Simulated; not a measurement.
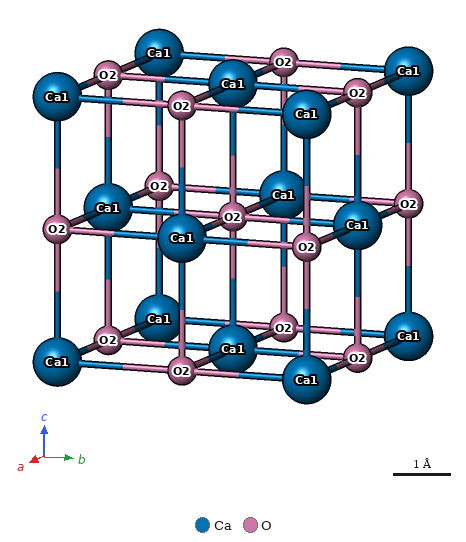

Fig. 1: The structure as given in the input (ball-and-stick view of the cell 4 times as large as that of the calculation, set on its symmetry axes, seen slightly off an axis; atoms are numbered from 1 in the order of the input). Near neighbours in the crystal (not all of them lie inside the picture): Ca has 6 O at 2.40 Å; O has 6 Ca at 2.40 Å.

## Phonon calculation of CaO

System: CaO (2 atoms in the cell).
Method: DFT, r2SCAN, PAW with the program's default frozen-core files, scalar-relativistic; harmonic phonons by finite displacements, no spin polarisation.

The structure derives from an entry of the Crystallography Open Database. It belongs to a series of runs on one base structure; here: zone-centre phonons by PAW. Figures and captions count atoms from 1; the log counts them from 0 in places.

Input file
```yaml
crystal:
  lattice:
    - [2.39744140476, 2.39744140476, 0.0]
    - [-2.39744140476, 2.39744140476, 0.0]
    - [0.0, 2.39744140476, 2.39744140476]
  atoms:
    - { symbol: Ca, position: [0.0, 0.0, 0.0] }
    - { symbol: O, position: [0.5, 0.5, 0.0] }
kpoints:
  mp_grid: { grid: [8, 8, 8] }
scf:
  occupations: { method: fixed }
hamiltonian:
  xc: r2scan
  pseudopotentials: { kind: paw }
phonons:
  supercell: [1, 1, 1]
```

Machine: 1 thread of Intel Xeon (Granite Rapids), 64 GiB of memory available, shared host.

Run as:
```bash
dft run input.yaml --threads 1 --pin off --max-ram 3072MiB --backend cpu --events-out ev --progress --plain --runs-dir out
```

What the program printed
```
Engine: dft, x86_64-unknown-linux-gnu
Pseudopotentials: kind: paw
Pseudopotential: Ca, paw, valence charge 10, recommended cutoff 500 eV (meta_gga), Ca.paw
Pseudopotential: O, paw, valence charge 6, recommended cutoff 500 eV (meta_gga), O.paw
Functional definition: r2SCAN
  parameter k0 = 0.174
  parameter k1 = 0.065
  parameter a1 = 4.9479
  exchange = r2scan_x(k0 = k0, k1 = k1, a1 = a1)
  correlation = r2scan_c
Crystal: 2 atoms, lattice volume = 27.560 Å³
Basis set: ecut = 500 eV, 725 PW (Γ), exchange–correlation on 200×200×200 points (512 copies of the dense FFT grid, shifted against one another)
Bands: 12, of which v1, the nominal top of the filled ones, is band 8 counted from 1 (7 counted from 0)
Symmetry: 48 space group operations
k-points: 29 of 512
Non-local potential: Ca, projectors of the file, l = 0: 3, l = 1: 2, l = 2: 2
Non-local potential: O, projectors of the file, l = 0: 2, l = 1: 2, l = 2: 1
PAW form: soft (Blöchl's): semilocal exchange-correlation on the pseudo side does not see the compensation charge
PAW frozen core: Ca, regenerated for the run's functional (the file was generated under x = pbe(κ = 0.804, μ = 0.2195149727645171), c = pbe(β = 0.06672455060314922))
PAW frozen core: O, regenerated for the run's functional (the file was generated under x = pbe(κ = 0.804, μ = 0.2195149727645171), c = pbe(β = 0.06672455060314922))
PAW one-centre angular grid: Ca, 302 points (default); XC on 160 Gauss nodes
PAW one-centre angular grid: O, 302 points (default); XC on 160 Gauss nodes
Initial density: superposition of atomic densities (neutral atoms: chi_scale 0, normalization atom), corrected by the library's trained network
Initial wavefunctions: pseudopotential atomic-orbital guess
Functional: x = r2scan, c = r2scan; τ floored in thin density (d = 2e-4 eV/Å³)
SCF iter   1: F=—  HF=-2394.020201 eV  |F-HF|=—  |Δ(HF+E_count)|=         —  Δρ=1.08e-2  dr2=3.94e-2  dr2_τ=6.12e-2  ethr=1.77e-3  ⟨swp⟩=4.9  Hψ=2039  notcnv=0  defer=11
preconditioner: auto → none  [insulator: Δε(μ)=4.459 eV  Ē_g=19.310 eV  n_scr=8 (ndim 8)  ℏωp=26.5 eV  f_vac=0.000  ε∞_Penn≈2.9]
SCF iter   2: F=—  HF=-2394.097924 eV  |F-HF|=—  |Δ(HF+E_count)|=   7.77e-2  Δρ=9.83e-3  dr2=1.53e-2  dr2_τ=3.63e-3  ethr=2.46e-4  ⟨swp⟩=2.2  Hψ=776  notcnv=0  defer=45
SCF iter   3: F=—  HF=-2394.094421 eV  |F-HF|=—  |Δ(HF+E_count)|=   3.50e-3  Δρ=2.50e-3  dr2=8.85e-4  dr2_τ=8.66e-5  ethr=9.59e-5  ⟨swp⟩=2.0  Hψ=498  notcnv=0  defer=53
SCF iter   4: F=—  HF=-2394.094302 eV  |F-HF|=—  |Δ(HF+E_count)|=   1.19e-4  Δρ=5.35e-4  dr2=2.58e-5  dr2_τ=8.85e-6  ethr=5.53e-6  ⟨swp⟩=2.8  Hψ=587  notcnv=0  defer=54
SCF iter   5: F=—  HF=-2394.094306 eV  |F-HF|=—  |Δ(HF+E_count)|=   4.36e-6  Δρ=7.56e-5  dr2=4.30e-7  dr2_τ=1.29e-7  ethr=1.61e-7  ⟨swp⟩=2.0  Hψ=440  notcnv=0  defer=5
SCF iter   6: F=—  HF=-2394.094307 eV  |F-HF|=—  |Δ(HF+E_count)|=   7.89e-7  Δρ=7.21e-6  dr2=7.65e-9  dr2_τ=1.51e-9  ethr=2.69e-9  ⟨swp⟩=2.4  Hψ=572  notcnv=0
SCF iter   7: F=—  HF=-2394.094307 eV  |F-HF|=—  |Δ(HF+E_count)|=   2.98e-9  Δρ=1.65e-6  dr2=9.28e-10  dr2_τ=5.12e-11  ethr=4.78e-11  ⟨swp⟩=2.1  Hψ=433  notcnv=0
SCF iter   8: F=-2394.094307 eV  HF=-2394.094307 eV  |F-HF|=1.82e-12  |Δ(HF+E_count)|=  7.23e-11  Δρ=1.71e-7  dr2=3.51e-12  dr2_τ=9.28e-13  ethr=1.00e-12  ⟨swp⟩=4.3  Hψ=1900  notcnv=0
SCF 1 converged in 8 iterations: F = -2394.094307 eV  dr2 = 3.51e-12
  greatest PAW one-centre occupation: 0.995 electrons in one spin orbital (limit 2), on the Ca atom at site 0 (counted from 0), in its partial waves of l = 0
Initial density: handed on by an earlier stage of this run
Initial wavefunctions: those handed on with the density
iter 1 solved again at ethr=1.00e-12 eV; its pass at ethr=3.10e-3 eV (dr2=3.66e-12 eV) is discarded
SCF iter   1: F=—  HF=-2394.094307 eV  |F-HF|=—  |Δ(HF+E_count)|=         —  Δρ=1.71e-7  dr2=3.51e-12  dr2_τ=9.29e-13  ethr=1.00e-12  ⟨swp⟩=1.0  Hψ=1852  notcnv=0
preconditioner: auto → none  [insulator: Δε(μ)=4.199 eV  Ē_g=19.173 eV  n_scr=8 (ndim 8)  ℏωp=26.5 eV  f_vac=0.000  ε∞_Penn≈2.9]
SCF iter   2: F=-2394.094307 eV  HF=-2394.094307 eV  |F-HF|=4.55e-13  |Δ(HF+E_count)|=  2.27e-12  Δρ=9.83e-8  dr2=8.62e-13  dr2_τ=2.35e-13  ethr=1.00e-12  ⟨swp⟩=3.0  Hψ=873  notcnv=0
SCF 2 converged in 2 iterations: F = -2394.094307 eV  dr2 = 8.62e-13
Symmetry: 8 space group operations
k-points: 59 of 512 (time reversal used)
iter 1 solved again at ethr=2.74e-8 eV; its pass at ethr=3.10e-3 eV (dr2=4.38e-6 eV) is discarded
SCF iter   1: F=—  HF=-2394.094294 eV  |F-HF|=—  |Δ(HF+E_count)|=         —  Δρ=1.20e-4  dr2=3.81e-6  dr2_τ=3.79e-7  ethr=2.74e-8  ⟨swp⟩=2.1  Hψ=4398  notcnv=0  defer=112
SCF iter   2: F=—  HF=-2394.094295 eV  |F-HF|=—  |Δ(HF+E_count)|=   9.02e-7  Δρ=4.66e-5  dr2=4.30e-7  dr2_τ=4.08e-8  ethr=2.38e-8  ⟨swp⟩=2.0  Hψ=885  notcnv=0  defer=107
SCF iter   3: F=—  HF=-2394.094296 eV  |F-HF|=—  |Δ(HF+E_count)|=   1.79e-6  Δρ=1.26e-5  dr2=1.96e-8  dr2_τ=2.26e-9  ethr=2.69e-9  ⟨swp⟩=2.0  Hψ=944  notcnv=0
SCF iter   4: F=—  HF=-2394.094297 eV  |F-HF|=—  |Δ(HF+E_count)|=   4.16e-8  Δρ=6.01e-6  dr2=8.32e-9  dr2_τ=8.78e-10  ethr=1.23e-10  ⟨swp⟩=2.0  Hψ=1109  notcnv=0
SCF iter   5: F=—  HF=-2394.094297 eV  |F-HF|=—  |Δ(HF+E_count)|=   1.70e-9  Δρ=2.96e-6  dr2=2.02e-9  dr2_τ=2.45e-10  ethr=5.20e-11  ⟨swp⟩=2.0  Hψ=944  notcnv=0
SCF iter   6: F=—  HF=-2394.094297 eV  |F-HF|=—  |Δ(HF+E_count)|=  3.31e-10  Δρ=5.95e-7  dr2=5.81e-11  dr2_τ=2.73e-12  ethr=1.26e-11  ⟨swp⟩=2.0  Hψ=883  notcnv=0
SCF iter   7: F=-2394.094297 eV  HF=-2394.094297 eV  |F-HF|=9.09e-13  |Δ(HF+E_count)|=  1.14e-11  Δρ=1.44e-7  dr2=2.18e-12  dr2_τ=2.69e-13  ethr=1.00e-12  ⟨swp⟩=4.1  Hψ=2856  notcnv=0
SCF 3 converged in 7 iterations: F = -2394.094297 eV  dr2 = 2.18e-12
iter 1 solved again at ethr=3.60e-8 eV; its pass at ethr=3.10e-3 eV (dr2=5.76e-6 eV) is discarded
SCF iter   1: F=—  HF=-2394.094296 eV  |F-HF|=—  |Δ(HF+E_count)|=         —  Δρ=1.20e-4  dr2=3.79e-6  dr2_τ=3.76e-7  ethr=3.60e-8  ⟨swp⟩=2.0  Hψ=4013  notcnv=0  defer=66
SCF iter   2: F=—  HF=-2394.094297 eV  |F-HF|=—  |Δ(HF+E_count)|=   5.15e-7  Δρ=4.68e-5  dr2=4.36e-7  dr2_τ=4.02e-8  ethr=2.37e-8  ⟨swp⟩=2.0  Hψ=885  notcnv=0  defer=57
SCF iter   3: F=—  HF=-2394.094296 eV  |F-HF|=—  |Δ(HF+E_count)|=   1.61e-7  Δρ=1.26e-5  dr2=1.92e-8  dr2_τ=2.17e-9  ethr=2.72e-9  ⟨swp⟩=2.0  Hψ=943  notcnv=0
SCF iter   4: F=—  HF=-2394.094297 eV  |F-HF|=—  |Δ(HF+E_count)|=   3.93e-8  Δρ=4.42e-6  dr2=3.96e-9  dr2_τ=4.39e-10  ethr=1.20e-10  ⟨swp⟩=2.0  Hψ=1110  notcnv=0
SCF iter   5: F=—  HF=-2394.094297 eV  |F-HF|=—  |Δ(HF+E_count)|=  6.31e-10  Δρ=2.53e-6  dr2=1.43e-9  dr2_τ=1.62e-10  ethr=2.47e-11  ⟨swp⟩=2.0  Hψ=1035  notcnv=0
SCF iter   6: F=—  HF=-2394.094297 eV  |F-HF|=—  |Δ(HF+E_count)|=  2.45e-10  Δρ=5.14e-7  dr2=3.06e-11  dr2_τ=2.27e-12  ethr=8.94e-12  ⟨swp⟩=2.0  Hψ=885  notcnv=0
SCF iter   7: F=-2394.094297 eV  HF=-2394.094297 eV  |F-HF|=9.09e-13  |Δ(HF+E_count)|=  1.96e-11  Δρ=1.58e-7  dr2=2.33e-12  dr2_τ=3.42e-13  ethr=1.00e-12  ⟨swp⟩=5.1  Hψ=2595  notcnv=0
SCF 4 converged in 7 iterations: F = -2394.094297 eV  dr2 = 2.33e-12
SCF converged after 2 iterations
Free energy (F): -2394.094307 eV
Harris-Foulkes:  -2394.094307 eV  (|F-HF|=4.55e-13)
Internal energy: -2394.094307 eV  (E = F + TS)
E sigma→0 (E₀):  -2394.094307 eV
Fermi energy:    7.430516 eV
--- Per-component energies (eV) ---
  E_band       = -112.900428
  E_kinetic    = 457.213216
  E_local      = -887.296368  (includes V_loc(G=0)·N_el)
  E_nonlocal   = 110.435099
  E_hartree    = 294.475183
  E_xc         = -212.388435
  E_vxc        = -302.836567  (∫ρ·V_xc dr)
  E_paw        = -1023.637991  (= ΣΔE_a)
  E_vpaw       = -98.005792  (= ΣTr[D̂ρ^β])
  E_aug_tail   = 0.001010  (compensation charges beyond the density's cutoff)
  E_vtau       = 18.638609  (kinetic-family band-sum trace: ∫τ·v_τ [+ j·A + Jᵃ·Aᵃ] dr)
  E_ewald      = -1132.643416
  E_core_change = -0.252606  (= ΣΔE_core)
  E_smearing   = -0.000000  (= −TS)
  E_closure    = 0.000000  (closes the sum)
  Σ components = -2394.094307   (vs F -2394.094307, Δ=0.00e0)
--- Forces (eV/Å), atoms counted from 1 ---
  atom   1  Ca    -0.00000000     0.00000000    -0.00000000
  atom   2  O      0.00000000    -0.00000000     0.00000000
  max |Σ_I F_I| component: 8.68e-30 eV/Å
--- Band table (eV; the first three rows and the last of 29) ---
  k-point 0: bands = ["-31.5955", "-11.4820", "-11.4820", "-11.4820", "-9.0510", "7.4305", "7.4305", "7.4305", "12.9270", "14.3009", "14.3009", "14.3009"]
  k-point 1: bands = ["-31.5755", "-11.7367", "-11.5156", "-11.5156", "-8.7535", "6.6146", "7.3131", "7.3131", "13.6773", "13.7563", "14.8872", "14.8872"]
  k-point 2: bands = ["-31.5277", "-12.0600", "-11.5968", "-11.5968", "-8.4664", "5.7598", "7.1336", "7.1336", "12.7250", "14.8469", "16.1983", "16.1983"]
  k-point 28: bands = ["-31.4601", "-11.9693", "-11.9011", "-11.9011", "-8.3832", "6.1445", "6.3834", "6.3834", "14.3819", "14.3819", "16.6007", "17.7029"]
--- Phonons: 2 displaced members + reference (amplitude 0.0025 Å, Σ member SCF iterations 14) ---
  symmetry images taken by strict's conditions (phonons.symmetry_images: auto; settled by no image being taken that strict refuses)
  ASR residual: 1.029e-4 → 0.000e0 eV/Å²; symmetrization residual: 9.071e-5 eV/Å²
  largest component of a force at the reference: 9.5e-30 eV/Å
  ASR residual per site (eV/Å²): 6.99e-5 1.03e-4
  Γ frequencies (cm⁻¹): 0.00 0.00 0.00 283.68 283.68 283.68
  density of states and harmonic sums: on the 22×22×26 q-mesh, interpolated from the force constants of a 1×1×1 supercell (no non-analytic term)
  largest difference from the sums on the solved wave vectors: F 4.68e-1 eV, S 7.26e-4 and C_V 2.58e-4 eV/K
  zero-point energy: 0.071040 eV/cell   skipped modes (ω ≤ 0): 3   left out of the sums: 3.97e-5 of the cell's modes: C_V's classical limit lies that fraction below 3 k_B per atom; for a crystal, a wire or a layer, F and S can be off by more, and a phonons.interpolated_qmesh denser along its periods is the remedy for the sampling
```

Results in brief

- outcome: converged
- space group (tolerance 0.01 Å): Fm-3m (225)
- electrons treated: 16
- free energy: −2394.0943 eV
- Fermi energy: 7.431 eV
- gap on the k-point mesh: 4.20 eV
- largest force (length of the vector): under 0.001 eV/Å
- wall time: 12 s
- peak memory: 0.82 GiB
